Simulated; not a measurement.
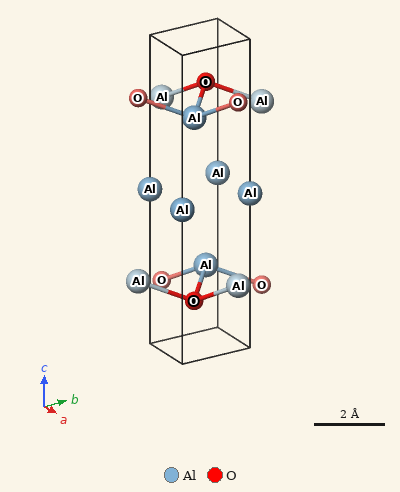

Fig. 1: The input geometry (ball-and-stick view of the cell of the calculation, seen slightly off an axis; neighbours outside the cell are drawn fainter).

**Run report: Al3O2, geometry relaxation (part 1 of 2)**

System: Al3O2 (5 atoms in the cell).
Method: DFT, PBE, plane waves, PAW, Ueff = -5 eV on Al p, no spin polarisation.

The structure was made by a generator, so it may or may not be a known phase. Some settings of this run were made unusual or wrong on purpose.

Log:
```
The last accepted step is kept in [file] (removed where the run ends without a failure and the disk answers)
Al: projections on atomic orbitals take those of the free atom [Ne] 3s2 3p1, of charge +0.00 (hamiltonian.pseudopotentials.projection_atoms); the dataset's partial waves leave at most 3.3e-8 of an orbital's norm unspanned inside its sphere
O: projections on atomic orbitals take those of the free atom [He] 2s2 2p4, of charge +0.00 (hamiltonian.pseudopotentials.projection_atoms); the dataset's partial waves leave at most 1.9e-8 of an orbital's norm unspanned inside its sphere
Engine: dft, x86_64-unknown-linux-gnu
Pseudopotentials: kind: paw
Pseudopotential: Al, paw, valence charge 3, recommended cutoff 420 eV (normal), Al.paw
Pseudopotential: O, paw, valence charge 6, recommended cutoff 420 eV (normal), O.paw
Functional definition: PBE
  parameter kappa = 0.804
  parameter beta = 0.06672455060314922
  exchange = pbe_x(kappa = kappa, mu = beta*pi^2/3)
  correlation = pbe_c(beta = beta)
Crystal: 5 atoms, lattice volume = 67.311 Å³
Basis set: ecut = 420 eV, 1279 PW (Γ), exchange–correlation on 40×40×128 points (8 copies of the dense FFT grid, shifted against one another)
Bands: 16, of which v1, the nominal top of the filled ones, is band 11 counted from 1 (10 counted from 0)
Symmetry: 12 space group operations
Space group: P-3m1 (ITA 164), of the structure as read, at distance tolerance 4.1e-5 Å
k-points: 69 of 576
Non-local potential: Al, projectors of the file, l = 0: 2, l = 1: 2, l = 2: 1
Non-local potential: O, projectors of the file, l = 0: 2, l = 1: 2, l = 2: 1
PAW form: soft (Blöchl's): semilocal exchange-correlation on the pseudo side does not see the compensation charge
PAW one-centre angular grid: Al, 110 points (default); XC on 64 Gauss nodes
PAW one-centre angular grid: O, 110 points (default); XC on 64 Gauss nodes
Initial density: superposition of atomic densities (chi_scale 0.1, normalization cell, long waves of neutral atoms (reshape's long-wave potential 3.02 eV rms, cloud 1.87 Å wide))
Initial wavefunctions: pseudopotential atomic-orbital guess
Functional: x = pbe(κ = 0.804, μ = 0.2195149727645171), c = pbe(β = 0.06672455060314922)
SCF iter   1: F=—  HF=-2761.811624 eV  |F-HF|=—  |Δ(HF+E_count)|=         —  Δρ=4.37e-2  dr2=2.07e0  ethr=3.10e-3  ⟨swp⟩=6.2  Hψ=6860  notcnv=0
preconditioner: auto → none  [metal: Δε(μ)=0.051 eV  Ē_g=12.391 eV  σ=0.100 eV  W_gap=0.28  n_scr=6 (ndim 8)  ℏωp=20.7 eV  f_vac=0.007  D(μ)=1.14/eV (n_scr^D=4)  sad-step TF]
SCF iter   2: F=—  HF=-2760.757815 eV  |F-HF|=—  |Δ(HF+E_count)|=    1.05e0  Δρ=2.65e-2  dr2=1.08e0  ethr=3.10e-3  ⟨swp⟩=3.0  Hψ=2608  notcnv=0  defer=75
SCF iter   3: F=—  HF=-2761.138603 eV  |F-HF|=—  |Δ(HF+E_count)|=   3.81e-1  Δρ=4.43e-2  dr2=3.96e0  ethr=3.10e-3  ⟨swp⟩=4.1  Hψ=3698  notcnv=0  defer=74  recentre
SCF iter   4: F=—  HF=-2760.313078 eV  |F-HF|=—  |Δ(HF+E_count)|=   8.26e-1  Δρ=6.61e-3  dr2=2.67e-2  ethr=3.10e-3  ⟨swp⟩=3.3  Hψ=2652  notcnv=0  defer=66
SCF iter   5: F=—  HF=-2760.309901 eV  |F-HF|=—  |Δ(HF+E_count)|=   3.18e-3  Δρ=2.37e-3  dr2=2.45e-3  ethr=1.27e-4  ⟨swp⟩=2.3  Hψ=2229  notcnv=0  defer=67
SCF iter   6: F=—  HF=-2760.309659 eV  |F-HF|=—  |Δ(HF+E_count)|=   2.42e-4  Δρ=3.39e-4  dr2=1.66e-4  ethr=1.16e-5  ⟨swp⟩=2.3  Hψ=1574  notcnv=0  defer=67
SCF iter   7: F=—  HF=-2760.309660 eV  |F-HF|=—  |Δ(HF+E_count)|=   8.96e-7  Δρ=1.18e-4  dr2=6.56e-6  ethr=7.89e-7  ⟨swp⟩=2.3  Hψ=1571  notcnv=0  defer=67
SCF iter   8: F=—  HF=-2760.309662 eV  |F-HF|=—  |Δ(HF+E_count)|=   1.87e-6  Δρ=3.53e-5  dr2=7.15e-7  ethr=3.12e-8  ⟨swp⟩=2.1  Hψ=1667  notcnv=0  defer=67
SCF iter   9: F=-2760.309662 eV  HF=-2760.309662 eV  |F-HF|=1.74e-8  |Δ(HF+E_count)|=   1.68e-7  Δρ=6.04e-6  dr2=2.91e-8  ethr=4.76e-10  ⟨swp⟩=10.8  Hψ=6440  notcnv=0
SCF 1 converged in 9 iterations: F = -2760.309662 eV  dr2 = 2.91e-8
  greatest PAW one-centre occupation: 0.859 electrons in one spin orbital (limit 2), on the O atom at site 4 (counted from 0), in its partial waves of l = 0
relax step   1: F+E_penalty+E_count = -2760.30966230 eV  Δ(F+E_penalty+E_count) = +0.000e0 eV  max|allowed force component| = 2.876e-1 eV/Å  Δτ_max = 0.0000 Å  P = -1.114 GPa  Ω = 67.311 Å³  (9 SCF iters, dr2 threshold 1.00e-7 eV, accepted)
Crystal: 5 atoms, lattice volume = 65.897 Å³
Basis set: ecut = 420 eV, 1267 PW (Γ), exchange–correlation on 40×40×128 points (8 copies of the dense FFT grid, shifted against one another)
Initial density: handed on by an earlier stage of this run
Initial wavefunctions: those handed on with the density
iter 1 solved again at ethr=4.31e-5 eV; its pass at ethr=3.10e-3 eV (dr2=9.06e-3 eV) is discarded
SCF iter   1: F=—  HF=-2760.321787 eV  |F-HF|=—  |Δ(HF+E_count)|=         —  Δρ=2.33e-3  dr2=8.95e-3  ethr=4.31e-5  ⟨swp⟩=1.0  Hψ=7294  notcnv=0
preconditioner: auto → LDOS  [insulator: Δε(μ)=0.231 eV  Ē_g=12.612 eV  σ=0.100 eV  W_gap=0.56  n_scr=6 (ndim 8)  ℏωp=21.0 eV  f_vac=0.014  D(μ)=1.58/eV (n_scr^D=4)  ε∞_Penn≈3.8  β→1.0]
SCF iter   2: F=—  HF=-2760.320274 eV  |F-HF|=—  |Δ(HF+E_count)|=   1.51e-3  Δρ=1.54e-3  dr2=1.24e-3  ethr=4.26e-5  ⟨swp⟩=2.1  Hψ=1609  notcnv=0
SCF iter   3: F=—  HF=-2760.319955 eV  |F-HF|=—  |Δ(HF+E_count)|=   3.18e-4  Δρ=7.23e-4  dr2=4.42e-4  ethr=5.91e-6  ⟨swp⟩=2.0  Hψ=1719  notcnv=0
SCF iter   4: F=—  HF=-2760.319875 eV  |F-HF|=—  |Δ(HF+E_count)|=   8.04e-5  Δρ=1.77e-4  dr2=7.44e-5  ethr=2.10e-6  ⟨swp⟩=2.1  Hψ=1715  notcnv=0
SCF iter   5: F=—  HF=-2760.319861 eV  |F-HF|=—  |Δ(HF+E_count)|=   1.36e-5  Δρ=5.90e-5  dr2=4.80e-6  ethr=3.54e-7  ⟨swp⟩=1.5  Hψ=1139  notcnv=0
SCF iter   6: F=-2760.319861 eV  HF=-2760.319861 eV  |F-HF|=9.24e-9  |Δ(HF+E_count)|=   5.88e-7  Δρ=1.58e-5  dr2=1.27e-7  ethr=2.38e-9  ⟨swp⟩=5.1  Hψ=5534  notcnv=0
SCF 2 converged in 6 iterations: F = -2760.319861 eV  dr2 = 1.27e-7
relax step   2: F+E_penalty+E_count = -2760.31986061 eV  Δ(F+E_penalty+E_count) = -1.020e-2 eV  max|allowed force component| = 1.303e-1 eV/Å  Δτ_max = 0.0212 Å  P = +0.736 GPa  Ω = 65.897 Å³  energy of the carried Pulay correction = +3.606e-3 eV  (6 SCF iters, dr2 threshold 5.00e-7 eV, accepted)
Crystal: 5 atoms, lattice volume = 65.999 Å³
iter 1 solved again at ethr=6.73e-6 eV; its pass at ethr=3.10e-3 eV (dr2=1.41e-3 eV) is discarded
SCF iter   1: F=—  HF=-2760.322216 eV  |F-HF|=—  |Δ(HF+E_count)|=         —  Δρ=2.32e-3  dr2=1.49e-3  ethr=6.73e-6  ⟨swp⟩=1.8  Hψ=7079  notcnv=0
preconditioner: auto → LDOS  [metal: Δε(μ)=0.010 eV  Ē_g=12.651 eV  σ=0.100 eV  W_gap=0.06  n_scr=6 (ndim 8)  ℏωp=20.9 eV  f_vac=0.012  D(μ)=1.50/eV (n_scr^D=4)  β→1.0]
SCF iter   2: F=—  HF=-2760.322588 eV  |F-HF|=—  |Δ(HF+E_count)|=   3.72e-4  Δρ=4.51e-4  dr2=1.53e-4  ethr=6.73e-6  ⟨swp⟩=2.0  Hψ=1825  notcnv=0
SCF iter   3: F=—  HF=-2760.322580 eV  |F-HF|=—  |Δ(HF+E_count)|=   7.32e-6  Δρ=3.57e-4  dr2=9.06e-5  ethr=7.27e-7  ⟨swp⟩=2.4  Hψ=1721  notcnv=0
SCF iter   4: F=—  HF=-2760.322566 eV  |F-HF|=—  |Δ(HF+E_count)|=   1.46e-5  Δρ=1.31e-4  dr2=1.56e-5  ethr=4.32e-7  ⟨swp⟩=2.3  Hψ=1727  notcnv=0
SCF iter   5: F=—  HF=-2760.322562 eV  |F-HF|=—  |Δ(HF+E_count)|=   3.50e-6  Δρ=3.04e-5  dr2=9.90e-7  ethr=7.42e-8  ⟨swp⟩=2.7  Hψ=1825  notcnv=0
SCF iter   6: F=-2760.322562 eV  HF=-2760.322562 eV  |F-HF|=4.86e-9  |Δ(HF+E_count)|=   2.22e-7  Δρ=7.89e-6  dr2=3.75e-8  ethr=2.38e-9  ⟨swp⟩=6.0  Hψ=5151  notcnv=0
SCF 3 converged in 6 iterations: F = -2760.322562 eV  dr2 = 3.75e-8
relax step   3: F+E_penalty+E_count = -2760.32256206 eV  Δ(F+E_penalty+E_count) = -2.701e-3 eV  max|allowed force component| = 2.673e-2 eV/Å  Δτ_max = 0.0263 Å  P = -0.027 GPa  Ω = 65.999 Å³  energy of the carried Pulay correction = +3.342e-3 eV  (6 SCF iters, dr2 threshold 5.00e-7 eV, accepted)
Crystal: 5 atoms, lattice volume = 66.215 Å³
iter 1 solved again at ethr=2.23e-6 eV; its pass at ethr=3.10e-3 eV (dr2=4.69e-4 eV) is discarded
SCF iter   1: F=—  HF=-2760.322222 eV  |F-HF|=—  |Δ(HF+E_count)|=         —  Δρ=1.03e-3  dr2=4.15e-4  ethr=2.23e-6  ⟨swp⟩=2.8  Hψ=7025  notcnv=0
preconditioner: auto → LDOS  [insulator: Δε(μ)=0.255 eV  Ē_g=12.649 eV  σ=0.100 eV  W_gap=0.53  n_scr=6 (ndim 8)  ℏωp=20.9 eV  f_vac=0.016  D(μ)=1.53/eV (n_scr^D=4)  ε∞_Penn≈3.7  β→1.0]
SCF iter   2: F=—  HF=-2760.322275 eV  |F-HF|=—  |Δ(HF+E_count)|=   5.32e-5  Δρ=1.95e-4  dr2=2.16e-5  ethr=1.98e-6  ⟨swp⟩=2.8  Hψ=1662  notcnv=0
SCF iter   3: F=—  HF=-2760.322275 eV  |F-HF|=—  |Δ(HF+E_count)|=   5.11e-7  Δρ=1.21e-4  dr2=8.11e-6  ethr=1.03e-7  ⟨swp⟩=2.5  Hψ=1733  notcnv=0
SCF iter   4: F=—  HF=-2760.322274 eV  |F-HF|=—  |Δ(HF+E_count)|=   1.50e-6  Δρ=5.57e-5  dr2=1.93e-6  ethr=3.86e-8  ⟨swp⟩=2.0  Hψ=1652  notcnv=0
SCF iter   5: F=—  HF=-2760.322274 eV  |F-HF|=—  |Δ(HF+E_count)|=   2.81e-7  Δρ=1.77e-5  dr2=3.50e-7  ethr=9.18e-9  ⟨swp⟩=2.5  Hψ=1875  notcnv=0
SCF iter   6: F=-2760.322273 eV  HF=-2760.322274 eV  |F-HF|=1.05e-8  |Δ(HF+E_count)|=   4.52e-8  Δρ=4.04e-6  dr2=1.80e-8  ethr=1.03e-9  ⟨swp⟩=4.9  Hψ=4332  notcnv=0
SCF 4 converged in 6 iterations: F = -2760.322273 eV  dr2 = 1.80e-8
relax step   4: F+E_penalty+E_count = -2760.32227350 eV  Δ(F+E_penalty+E_count) = +2.886e-4 eV  max|allowed force component| = 5.974e-3 eV/Å  Δτ_max = 0.0134 Å  P = -0.012 GPa  Ω = 66.215 Å³  energy of the carried Pulay correction = +2.787e-3 eV  (6 SCF iters, dr2 threshold 2.17e-7 eV, accepted)
Initial wavefunctions: pseudopotential atomic-orbital guess (no wavefunctions were taken with the density)
iter 1 solved again at ethr=1.41e-7 eV; its pass at ethr=3.10e-3 eV (dr2=2.95e-5 eV) is discarded
SCF iter   1: F=—  HF=-2760.319667 eV  |F-HF|=—  |Δ(HF+E_count)|=         —  Δρ=1.07e-4  dr2=1.17e-6  ethr=1.41e-7  ⟨swp⟩=3.2  Hψ=10102  notcnv=0
preconditioner: auto → LDOS  [insulator: Δε(μ)=0.254 eV  Ē_g=12.643 eV  σ=0.100 eV  W_gap=0.53  n_scr=6 (ndim 8)  ℏωp=20.9 eV  f_vac=0.015  D(μ)=1.53/eV (n_scr^D=4)  ε∞_Penn≈3.7  β→1.0]
SCF iter   2: F=—  HF=-2760.319669 eV  |F-HF|=—  |Δ(HF+E_count)|=   1.87e-6  Δρ=4.89e-5  dr2=1.19e-6  ethr=5.56e-9  ⟨swp⟩=2.0  Hψ=1828  notcnv=0
SCF iter   3: F=—  HF=-2760.319669 eV  |F-HF|=—  |Δ(HF+E_count)|=   2.98e-7  Δρ=1.38e-5  dr2=5.18e-8  ethr=5.56e-9  ⟨swp⟩=2.0  Hψ=1684  notcnv=0
SCF iter   4: F=—  HF=-2760.319669 eV  |F-HF|=—  |Δ(HF+E_count)|=   3.23e-9  Δρ=2.23e-6  dr2=1.52e-9  ethr=2.47e-10  ⟨swp⟩=2.0  Hψ=1719  notcnv=0
SCF iter   5: F=—  HF=-2760.319669 eV  |F-HF|=—  |Δ(HF+E_count)|=  4.65e-10  Δρ=5.87e-7  dr2=2.01e-10  ethr=7.25e-12  ⟨swp⟩=2.2  Hψ=1743  notcnv=0
SCF iter   6: F=-2760.319669 eV  HF=-2760.319669 eV  |F-HF|=1.46e-11  |Δ(HF+E_count)|=  1.09e-11  Δρ=1.75e-7  dr2=2.82e-11  ethr=1.00e-12  ⟨swp⟩=5.3  Hψ=4415  notcnv=0
SCF 5 converged in 6 iterations: F = -2760.319669 eV  dr2 = 2.82e-11
relax step   5: F+E_penalty+E_count = -2760.31966897 eV  Δ(F+E_penalty+E_count) = +2.605e-3 eV  max|allowed force component| = 5.623e-3 eV/Å  Δτ_max = 0.0000 Å  P = -0.085 GPa  Ω = 66.215 Å³  stress off target by 1.12e-1 GPa  SCF on the basis re-selected at this cell (its energy is not comparable with the rows above)  (6 SCF iters)
basis re-selected at this cell: Δ(F+E_penalty+E_count) = +2.605e-3 eV, ΔP = -0.074 GPa vs the last step (what re-selecting the basis moved, of the pressure what is left beyond the Pulay correction that the steps carried, after the strain that the cell walked since its last selection, with what the two solves' SCF thresholds leave and, on support functions, any second-order correction that the steps lacked; it is no measure of the basis error at this ecutwfc). This SCF's stress stands 1.12e-1 GPa from its target on what of the cell is left free (relax.cell.stress_tol is 5.00e-2 GPa) and its largest allowed force component is 5.62e-3 eV/Å (relax.f_tol is 1.00e-2 eV/Å): not within both, so this SCF does not close the relaxation
Crystal: 5 atoms, lattice volume = 66.109 Å³
iter 1 solved again at ethr=3.22e-7 eV; its pass at ethr=3.10e-3 eV (dr2=6.75e-5 eV) is discarded
SCF iter   1: F=—  HF=-2760.319985 eV  |F-HF|=—  |Δ(HF+E_count)|=         —  Δρ=2.72e-4  dr2=6.22e-5  ethr=3.22e-7  ⟨swp⟩=2.8  Hψ=6666  notcnv=0
preconditioner: auto → LDOS  [insulator: Δε(μ)=0.253 eV  Ē_g=12.642 eV  σ=0.100 eV  W_gap=0.53  n_scr=6 (ndim 8)  ℏωp=20.9 eV  f_vac=0.014  D(μ)=1.53/eV (n_scr^D=4)  ε∞_Penn≈3.7  β→1.0]
SCF iter   2: F=—  HF=-2760.319982 eV  |F-HF|=—  |Δ(HF+E_count)|=   3.66e-6  Δρ=6.92e-5  dr2=2.53e-6  ethr=2.96e-7  ⟨swp⟩=2.3  Hψ=1575  notcnv=0
SCF iter   3: F=—  HF=-2760.319981 eV  |F-HF|=—  |Δ(HF+E_count)|=   8.08e-7  Δρ=4.09e-5  dr2=1.06e-6  ethr=1.21e-8  ⟨swp⟩=2.1  Hψ=1720  notcnv=0
SCF iter   4: F=—  HF=-2760.319981 eV  |F-HF|=—  |Δ(HF+E_count)|=   1.78e-7  Δρ=1.04e-5  dr2=1.06e-7  ethr=5.05e-9  ⟨swp⟩=2.2  Hψ=1691  notcnv=0
SCF iter   5: F=-2760.319981 eV  HF=-2760.319981 eV  |F-HF|=5.78e-9  |Δ(HF+E_count)|=   2.45e-8  Δρ=4.80e-6  dr2=1.72e-8  ethr=1.50e-10  ⟨swp⟩=5.2  Hψ=4107  notcnv=0
SCF 6 converged in 5 iterations: F = -2760.319981 eV  dr2 = 1.72e-8
relax step   6: F+E_penalty+E_count = -2760.31998075 eV  Δ(F+E_penalty+E_count) = -3.118e-4 eV  max|allowed force component| = 3.524e-3 eV/Å  Δτ_max = 0.0037 Å  P = -0.022 GPa  Ω = 66.109 Å³  energy of the carried Pulay correction = +2.812e-4 eV  (5 SCF iters, dr2 threshold 3.15e-8 eV, accepted)
iter 1 solved again at ethr=1.32e-7 eV; its pass at ethr=3.10e-3 eV (dr2=2.77e-5 eV) is discarded
SCF iter   1: F=—  HF=-2760.319709 eV  |F-HF|=—  |Δ(HF+E_count)|=         —  Δρ=1.29e-5  dr2=3.44e-8  ethr=1.32e-7  ⟨swp⟩=3.2  Hψ=10096  notcnv=0
preconditioner: auto → LDOS  [insulator: Δε(μ)=0.254 eV  Ē_g=12.645 eV  σ=0.100 eV  W_gap=0.52  n_scr=6 (ndim 8)  ℏωp=20.9 eV  f_vac=0.014  D(μ)=1.53/eV (n_scr^D=4)  ε∞_Penn≈3.7  β→1.0]
SCF iter   2: F=—  HF=-2760.319710 eV  |F-HF|=—  |Δ(HF+E_count)|=   7.12e-7  Δρ=6.93e-6  dr2=2.41e-8  ethr=1.64e-10  ⟨swp⟩=2.3  Hψ=1911  notcnv=0
SCF iter   3: F=—  HF=-2760.319710 eV  |F-HF|=—  |Δ(HF+E_count)|=   4.77e-9  Δρ=2.85e-6  dr2=4.31e-9  ethr=1.15e-10  ⟨swp⟩=2.0  Hψ=1683  notcnv=0
SCF iter   4: F=—  HF=-2760.319710 eV  |F-HF|=—  |Δ(HF+E_count)|=  5.29e-10  Δρ=1.08e-6  dr2=7.01e-10  ethr=2.05e-11  ⟨swp⟩=2.1  Hψ=1701  notcnv=0
SCF iter   5: F=-2760.319710 eV  HF=-2760.319710 eV  |F-HF|=2.46e-11  |Δ(HF+E_count)|=  7.82e-11  Δρ=2.43e-7  dr2=4.25e-11  ethr=1.00e-12  ⟨swp⟩=4.4  Hψ=5143  notcnv=0
SCF 7 converged in 5 iterations: F = -2760.319710 eV  dr2 = 4.25e-11
relax step   7: F+E_penalty+E_count = -2760.31970992 eV  Δ(F+E_penalty+E_count) = +2.708e-4 eV  max|allowed force component| = 3.537e-3 eV/Å  Δτ_max = 0.0000 Å  P = -0.026 GPa  Ω = 66.109 Å³  stress off target by 2.78e-2 GPa  SCF on the basis re-selected at this cell (its energy is not comparable with the rows above)  (5 SCF iters)
```

Cost: the run behind this (5 atoms in its input) took 25 s (wall time) on one thread of Intel Xeon 6975P-C (Granite Rapids), with a peak memory of 0.45 GiB. Command: `dft run input.yaml --threads 1 --pin off --max-ram 2560MiB --backend cpu --events-out ev --progress --plain --runs-dir out`. The host was shared with other jobs. The program was a development build.
